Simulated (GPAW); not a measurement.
# NaCl with and without local fields

NaCl, cubic, space group Fm3̄m (No. 225); a = 5.620 Å. The response was computed with LDA in GPAW, with local fields in the random-phase approximation (RPA), on a mesh of 16 × 16 × 16 k-points, with Lorentzian lines of 0.20 eV full width, widened afterwards by a Gaussian of 0.29 eV to dampen the ripples of the k-mesh.

The dashed curve comes from the same bands and matrix elements, but takes the inner field as uniform.

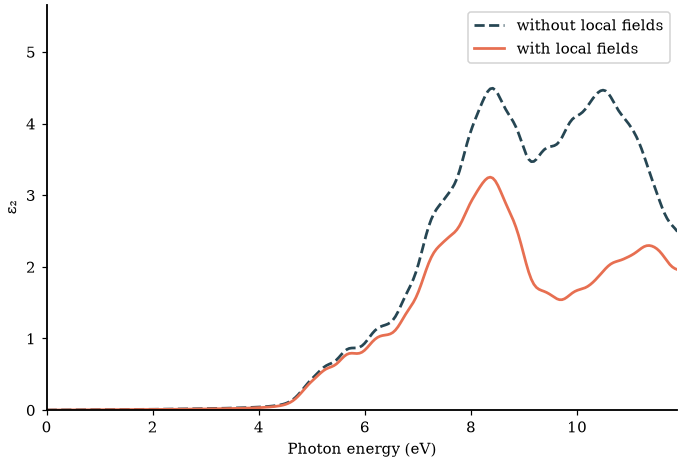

Local fields take the electrons' dielectric constant ε∞ from 2.80 to 2.40, a change of −14.2 %. Over the range shown they shrink the area under ε₂ by 37 %. The tallest peak of ε₂ stays near 8.4 eV while its height goes from 4.49 to 3.25.

Small bumps, above all near the onset, can be left over from the k-mesh. No excitons are included, and in a crystal with so wide a gap they dominate the measured onset. The gap of LDA is as a rule too small: direct transitions that show just above it here may need more energy in the real crystal.

Wall times in the study that this comes from, which may hold more runs than are used here (GPAW, LDA, NaCl, 2 atoms, cutoff 450 eV), all on 1 thread of Arm Neoverse V2, shared host:

| run | k-mesh | local-field cutoff | wall time |
| --- | --- | --- | --- |
| SCF | 7×7×7 | – | 3.2 s |
| states at fixed density | 16×16×16 | – | 65 s |
| dielectric function | 16×16×16 | 60 eV | 7.1 s |

Each time is that of one step. Some steps read the files of earlier runs, which need not all be listed here.
